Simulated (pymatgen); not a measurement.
# EuGa₄: X-ray and neutron lines compared

EuGa₄ in the tetragonal space group I4/mmm, with a = 4.420 Å and c = 10.720 Å. The two patterns below are simulations from the same structure, for Cu Kα radiation (1.5418 Å) and neutrons of 1.1545 Å (without magnetic scattering). The axis d doesn’t depend on the wavelength, so lines of the same planes stand at the same place.

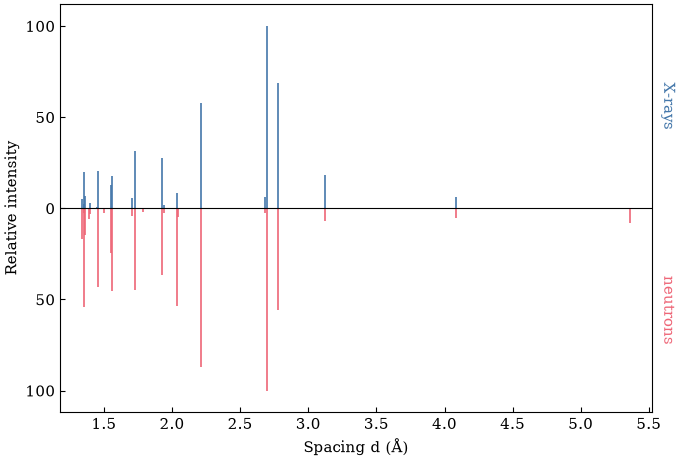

(112), at d = 2.700 Å, is the strongest line with both in the range shown. (114) goes from 8 % with X-rays to 53 % with neutrons. X-rays scatter from electrons, so Eu with 63 of them outweighs Ga with 31, and the atoms' scattering falls off towards small d. Neutrons scatter from nuclei, without such a fall-off, and with scattering lengths that have nothing to do with the number of electrons: 7.2 fm for Eu and 7.3 fm for Ga. The X-ray pattern was computed with B factors of 0.5 to 0.7 Å², the neutron pattern with the atoms at rest. Both patterns are scaled to their strongest line in the range shown; lines under about 2 % are missing.

Wall times of the underlying runs (pymatgen, EuGa4), all on 1 thread of Intel Xeon 6975P-C (Granite Rapids), shared host:

| run | wall time |
| --- | --- |
| X-ray powder pattern | 2 s |
| neutron powder pattern | 1.9 s |
